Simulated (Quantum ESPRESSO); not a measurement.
## Band extrema and thermoelectric coefficients of PbS (Galena)

How do electrons and holes move in PbS (Galena)? Find the band edges, their curvature and the transport coefficients against doping.

Program: Quantum ESPRESSO 7.5. Level of theory: DFT PBE, scalar-relativistic, plane waves, PseudoDojo norm-conserving pseudopotentials, table sr-pbe-0.4.1-standard. Results are calculated unless marked as measured.

The database entry behind the starting cell differs from later determinations by our own check (about 0.1 % short), so it need not match the best structure at ambient conditions.

### Step 1. The structure

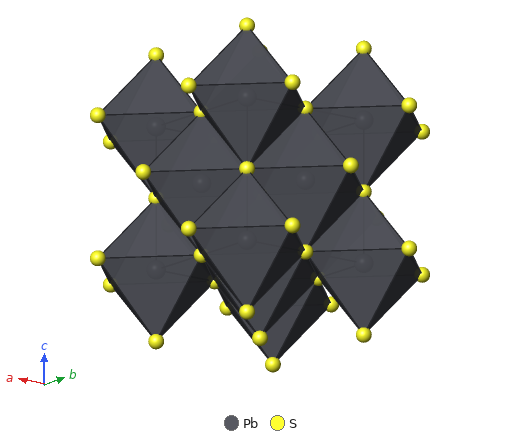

The starting structure, seen from a free direction (lead dark grey, sulfur yellow). This picture shows the conventional cell, with its axes. Some periodic images of atoms are drawn too.

### Step 2. A first look on a coarse mesh

A cheap first run: it tells metal from semiconductor and sets the mesh and the occupations of what follows.

probe.in reads:

```
&CONTROL
  calculation = 'scf'
  prefix      = 'x'
  outdir      = './tmp'
  pseudo_dir  = './pseudo'
  tprnfor     = .true.
  tstress     = .true.
  verbosity   = 'high'
/
&SYSTEM
  ibrav       = 0
  nat         = 2
  ntyp        = 2
  ecutwfc     = 62.0
  occupations = 'smearing'
  smearing    = 'gaussian'
  degauss     = 0.01
/
&ELECTRONS
  conv_thr         = 1.0d-07
  mixing_beta      = 0.7
  electron_maxstep = 100
/
ATOMIC_SPECIES
 Pb    207.2000  Pb.upf
 S      32.0600  S.upf
CELL_PARAMETERS angstrom
     0.000000000    2.965750000    2.965750000
     2.965750000    0.000000000    2.965750000
     2.965750000    2.965750000    0.000000000
ATOMIC_POSITIONS crystal
 Pb     0.000000000   0.000000000   0.000000000
 S      0.500000000   0.500000000   0.500000000
K_POINTS automatic
 6 6 6 0 0 0
```

Command:

```console
> OMP_NUM_THREADS=1 mpirun -n 4 pw.x -nk 4 -in probe.in > probe.out
```

Log:

```text
Program PWSCF v.7.5

     This program is part of the open-source Quantum ESPRESSO suite
     for quantum simulation of materials; please cite
         "P. Giannozzi et al., J. Phys.:Condens. Matter 21 395502 (2009);
         "P. Giannozzi et al., J. Phys.:Condens. Matter 29 465901 (2017);
         "P. Giannozzi et al., J. Chem. Phys. 152 154105 (2020);
     in publications or presentations arising from this work. More details at

     Message from routine setup:
     using ibrav=0 with symmetry is DISCOURAGED, use correct ibrav instead

     G-vector sticks info
     --------------------
     sticks:   dense  smooth     PW     G-vecs:    dense   smooth      PW
     Sum        1069    1069    313                23289    23289    3719

     Using Slab Decomposition

     bravais-lattice index     =            0
     lattice parameter (alat)  =       7.9259  a.u.
     unit-cell volume          =     352.0710 (a.u.)^3
     number of atoms/cell      =            2
     number of atomic types    =            2
     number of electrons       =        20.00
     number of Kohn-Sham states=           14
     kinetic-energy cutoff     =      62.0000  Ry
     charge density cutoff     =     248.0000  Ry
     scf convergence threshold =      1.0E-07
     mixing beta               =       0.7000
     number of iterations used =            8  plain     mixing
     Exchange-correlation= PBE
                           (   1   4   3   4   0   0   0)

     celldm(1)=   7.925897  celldm(2)=   0.000000  celldm(3)=   0.000000
     celldm(4)=   0.000000  celldm(5)=   0.000000  celldm(6)=   0.000000

     crystal axes: (cart. coord. in units of alat)
               a(1) = (   0.000000   0.707107   0.707107 )
               a(2) = (   0.707107   0.000000   0.707107 )
               a(3) = (   0.707107   0.707107   0.000000 )

     reciprocal axes: (cart. coord. in units 2 pi/alat)
               b(1) = ( -0.707107  0.707107  0.707107 )
               b(2) = (  0.707107 -0.707107  0.707107 )
               b(3) = (  0.707107  0.707107 -0.707107 )

     PseudoPot. # 1 for Pb read from file:
     ./pseudo/Pb.upf
     Pseudo is Norm-conserving + core correction, Zval = 14.0
     Using radial grid of 1678 points,  6 beta functions with:
                l(1) =   0
                l(2) =   0
                l(3) =   1
                l(4) =   1
                l(5) =   2
                l(6) =   2

     PseudoPot. # 2 for S  read from file:
     ./pseudo/S.upf
     Pseudo is Norm-conserving + core correction, Zval =  6.0
     Using radial grid of 1146 points,  6 beta functions with:
                l(1) =   0
                l(2) =   0
                l(3) =   1
                l(4) =   1
                l(5) =   2
                l(6) =   2

     atomic species   valence    mass     pseudopotential
     Pb               14.00   207.20000     Pb( 1.00)
     S                 6.00    32.06000     S ( 1.00)

     48 Sym. Ops., with inversion, found

                                    s                        frac. trans.

      isym =  1     identity

 cryst.   s( 1) = (     1          0          0      )
                  (     0          1          0      )
                  (     0          0          1      )

 cart.    s( 1) = (  1.0000000 -0.0000000  0.0000000 )
                  ( -0.0000000  1.0000000  0.0000000 )
                  ( -0.0000000  0.0000000  1.0000000 )

      isym =  2     180 deg rotation - cart. axis [0,0,1]

 cryst.   s( 2) = (     0          1         -1      )
                  (     1          0         -1      )
                  (     0          0         -1      )

 cart.    s( 2) = ( -1.0000000  0.0000000  0.0000000 )
                  (  0.0000000 -1.0000000  0.0000000 )
                  (  0.0000000 -0.0000000  1.0000000 )

      isym =  3     180 deg rotation - cart. axis [0,1,0]

 cryst.   s( 3) = (     0         -1          1      )
                  (     0         -1          0      )
                  (     1         -1          0      )

 cart.    s( 3) = ( -1.0000000 -0.0000000 -0.0000000 )
                  (  0.0000000  1.0000000 -0.0000000 )
                  (  0.0000000  0.0000000 -1.0000000 )

      isym =  4     180 deg rotation - cart. axis [1,0,0]

 cryst.   s( 4) = (    -1          0          0      )
                  (    -1          0          1      )
                  (    -1          1          0      )

 cart.    s( 4) = (  1.0000000  0.0000000 -0.0000000 )
                  ( -0.0000000 -1.0000000 -0.0000000 )
                  ( -0.0000000 -0.0000000 -1.0000000 )

      isym =  5     180 deg rotation - cart. axis [1,1,0]

 cryst.   s( 5) = (    -1          0          1      )
[...]
cart.    s( 5) = ( -0.0000000  1.0000000 -0.0000000 )
[...]
isym =  6     180 deg rotation - cart. axis [1,-1,0]

 cryst.   s( 6) = (     0         -1          0      )
[...]
cart.    s( 6) = (  0.0000000 -1.0000000 -0.0000000 )
[...]
isym =  7      90 deg rotation - cart. axis [0,0,-1]

 cryst.   s( 7) = (     0          1          0      )
[...]
cart.    s( 7) = (  0.0000000  1.0000000  0.0000000 )
[...]
isym =  8      90 deg rotation - cart. axis [0,0,1]

 cryst.   s( 8) = (     1          0         -1      )
[...]
cart.    s( 8) = ( -0.0000000 -1.0000000  0.0000000 )
[...]
isym =  9     180 deg rotation - cart. axis [1,0,1]

 cryst.   s( 9) = (    -1          1          0      )
[...]
cart.    s( 9) = (  0.0000000  0.0000000  1.0000000 )
[...]
isym = 10     180 deg rotation - cart. axis [-1,0,1]

 cryst.   s(10) = (     0          0         -1      )
[...]
cart.    s(10) = ( -0.0000000  0.0000000 -1.0000000 )
[...]
isym = 11      90 deg rotation - cart. axis [0,1,0]

 cryst.   s(11) = (     0          0          1      )
[...]
cart.    s(11) = ( -0.0000000 -0.0000000  1.0000000 )
[...]
isym = 12      90 deg rotation - cart. axis [0,-1,0]

 cryst.   s(12) = (     1         -1          0      )
[...]
cart.    s(12) = (  0.0000000 -0.0000000 -1.0000000 )
[...]
isym = 13     180 deg rotation - cart. axis [0,1,1]

 cryst.   s(13) = (     1          0          0      )
[...]
cart.    s(13) = ( -1.0000000  0.0000000 -0.0000000 )
[...]
k = 0.2357 0.0000-0.0000 (  2882 PWs)   bands (ev):

    -8.1053  -8.1047  -8.0842  -8.0842  -8.0744  -4.5732   1.9009   6.2034
     6.2034   7.6127  11.0497  13.5317  13.5317  14.1254

     occupation numbers
     1.0000   1.0000   1.0000   1.0000   1.0000   1.0000   1.0000   1.0000
     1.0000   1.0000   0.0000   0.0000   0.0000   0.0000

          k = 0.3536 0.1179-0.1179 (  2900 PWs)   bands (ev):

    -8.1311  -8.1035  -8.0872  -8.0709  -8.0569  -4.0852   1.0470   6.0825
     6.1250   7.2827  10.7487  12.4753  12.7645  14.5994

     occupation numbers
     1.0000   1.0000   1.0000   1.0000   1.0000   1.0000   1.0000   1.0000
     1.0000   1.0000   0.0000   0.0000   0.0000   0.0000

          k =-0.2357-0.4714 0.4714 (  2909 PWs)   bands (ev):

    -8.1407  -8.0994  -8.0919  -8.0639  -8.0476  -3.5551   0.1730   5.7461
     6.3546   7.2866  10.5006  11.6351  12.2004  16.0189

     occupation numbers
     1.0000   1.0000   1.0000   1.0000   1.0000   1.0000   1.0000   1.0000
     1.0000   1.0000   0.0000   0.0000   0.0000   0.0000

          k =-0.1179-0.3536 0.3536 (  2912 PWs)   bands (ev):

    -8.1263  -8.1034  -8.0886  -8.0618  -8.0611  -3.7007   0.3249   5.4273
     6.8344   8.0028   9.9191  11.0137  12.5982  16.8546

     occupation numbers
     1.0000   1.0000   1.0000   1.0000   1.0000   1.0000   1.0000   1.0000
     1.0000   1.0000   0.0000   0.0000   0.0000   0.0000

          k = 0.0000-0.2357 0.2357 (  2882 PWs)   bands (ev):

[...]
occupation numbers
[...]
k = 0.4714 0.0000-0.0000 (  2902 PWs)   bands (ev):

[...]
occupation numbers
[...]
k =-0.1179-0.5893 0.5893 (  2907 PWs)   bands (ev):

[...]
occupation numbers
[...]
k =-0.0000-0.4714 0.4714 (  2904 PWs)   bands (ev):

[...]
occupation numbers
[...]
k =-0.7071 0.0000 0.0000 (  2914 PWs)   bands (ev):

    -8.2366  -8.1244  -8.0550  -8.0379  -8.0379  -3.2180   1.5032   3.5097
[...]
occupation numbers
     1.0000   1.0000   1.0000   1.0000   1.0000   1.0000   1.0000   1.0000
[...]
k =-0.2357-0.4714 0.7071 (  2902 PWs)   bands (ev):

    -8.1603  -8.0998  -8.0867  -8.0575  -8.0544  -3.6001   0.6861   5.0632
[...]
occupation numbers
     1.0000   1.0000   1.0000   1.0000   1.0000   1.0000   1.0000   1.0000
     1.0000   1.0000   0.0000   0.0000   0.0000   0.0000

          k =-0.1179-0.3536 0.5893 (  2908 PWs)   bands (ev):

    -8.1712  -8.0923  -8.0776  -8.0766  -8.0450  -3.3040   0.4607   4.7411
     4.9926   7.6775  10.5727  12.8391  13.1698  16.7327

     occupation numbers
     1.0000   1.0000   1.0000   1.0000   1.0000   1.0000   1.0000   1.0000
     1.0000   1.0000   0.0000   0.0000   0.0000   0.0000

          k =-0.7071 0.2357 0.0000 (  2904 PWs)   bands (ev):

    -8.2047  -8.1037  -8.0718  -8.0605  -8.0379  -3.1891   0.9149   3.8766
     4.7378   6.9045  11.8654  12.9746  13.8163  15.5786

     occupation numbers
     1.0000   1.0000   1.0000   1.0000   1.0000   1.0000   1.0000   1.0000
     1.0000   1.0000   0.0000   0.0000   0.0000   0.0000

     the Fermi energy is     8.8898 ev

!    total energy              =    -162.91798903 Ry
     estimated scf accuracy    <          3.7E-09 Ry
     smearing contrib. (-TS)   =      -0.00003263 Ry
     internal energy E=F+TS    =    -162.91795640 Ry

     The total energy is F=E-TS. E is the sum of the following terms:
     one-electron contribution =     -35.82589325 Ry
     hartree contribution      =      30.48037386 Ry
     xc contribution           =     -46.34279295 Ry
     ewald contribution        =    -111.22964405 Ry

     convergence has been achieved in   9 iterations

     Forces acting on atoms (cartesian axes, Ry/au):

     atom    1 type  1   force =     0.00000000   -0.00000000    0.00000000
     atom    2 type  2   force =    -0.00000000    0.00000000   -0.00000000
     The non-local contrib.  to forces
     atom    1 type  1   force =    -0.00000000   -0.00000000    0.00000000
     atom    2 type  2   force =    -0.00000000   -0.00000000    0.00000000
     The ionic contribution  to forces
     atom    1 type  1   force =     0.00000000    0.00000000    0.00000000
     atom    2 type  2   force =     0.00000000   -0.00000000    0.00000000
     The local contribution  to forces
     atom    1 type  1   force =    -0.00000000   -0.00000000   -0.00000000
     atom    2 type  2   force =    -0.00000000   -0.00000000   -0.00000000
     The core correction contribution to forces
     atom    1 type  1   force =    -0.00000000   -0.00000000    0.00000000
     atom    2 type  2   force =    -0.00000000    0.00000000   -0.00000000
     The Hubbard contrib.    to forces
     atom    1 type  1   force =     0.00000000    0.00000000    0.00000000
     atom    2 type  2   force =     0.00000000    0.00000000    0.00000000
     The SCF correction term to forces
     atom    1 type  1   force =     0.00000000   -0.00000000   -0.00000000
     atom    2 type  2   force =    -0.00000000   -0.00000000   -0.00000000

     Total force =     0.000000     Total SCF correction =     0.000000

     Computing stress (Cartesian axis) and pressure

          total   stress  (Ry/bohr**3)                   (kbar)     P=       22.20
   0.00015089  -0.00000000  -0.00000000           22.20       -0.00       -0.00
  -0.00000000   0.00015089  -0.00000000           -0.00       22.20       -0.00
  -0.00000000  -0.00000000   0.00015089           -0.00       -0.00       22.20

     kinetic stress (kbar)  21415.93     -0.00      0.00
                               -0.00  21415.93     -0.00
                                0.00     -0.00  21415.93

     local   stress (kbar)   1545.63     -0.00      0.00
                               -0.00   1545.63     -0.00
                                0.00     -0.00   1545.63

     nonloc. stress (kbar)  -7634.75      0.00      0.00
                                0.00  -7634.75      0.00
                                0.00      0.00  -7634.75

     hartree stress (kbar)   4245.18     -0.00     -0.00
                               -0.00   4245.18      0.00
                               -0.00      0.00   4245.18

     exc-cor stress (kbar)   7141.73      0.00     -0.00
                                0.00   7141.73     -0.00
                               -0.00     -0.00   7141.73

     corecor stress (kbar) -11199.91     -0.00      0.00
                               -0.00 -11199.91      0.00
                                0.00      0.00 -11199.91

     ewald   stress (kbar) -15491.62      0.00      0.00
                                0.00 -15491.62      0.00
                                0.00      0.00 -15491.62

     hubbard stress (kbar)      0.00      0.00      0.00
                                0.00      0.00      0.00
                                0.00      0.00      0.00

     DFT-D   stress (kbar)      0.00      0.00      0.00
[...]
XDM     stress (kbar)      0.00      0.00      0.00
[...]
dft-nl  stress (kbar)      0.00      0.00      0.00
                                0.00      0.00      0.00
                                0.00      0.00      0.00

     TS-vdW  stress (kbar)      0.00      0.00      0.00
                                0.00      0.00      0.00
                                0.00      0.00      0.00

     MDB     stress (kbar)      0.00      0.00      0.00
                                0.00      0.00      0.00
                                0.00      0.00      0.00

     3D-RISM stress (kbar)      0.00      0.00      0.00
                                0.00      0.00      0.00
                                0.00      0.00      0.00

     Writing all to output data dir ./tmp/x.save/ :
     XML data file, charge density, pseudopotentials, collected wavefunctions

   JOB DONE.
```

Run time: 3.2 s. Hardware: 4 MPI ranks of Arm Neoverse V2, shared host; peak memory 0.08 GiB.

This step gave:

```
free energy                  : -2216.6122 eV
energy per atom              : -1108.3060 eV
volume per atom              : 26.09 Å³
pressure                     : 2.220 GPa
gap on the ground-state mesh : 0.3708 eV
```

The cell starts compressed (2.2 GPa), and the mesh shows a gap of 0.37 eV.

(Continued in part 2 of 4.)

[Launcher and loader lines and one remark on files are left out of these logs.]

[Logs are printed without paths, hosts, clocks, repeated set-up lines and the standing remarks that a program may print on its own settings, such as how far it seeks lower states.]

[Hosts, paths, dates, database ids (printed as entryN), source tags and the programs' standing remarks are cut or masked in the printed files.]
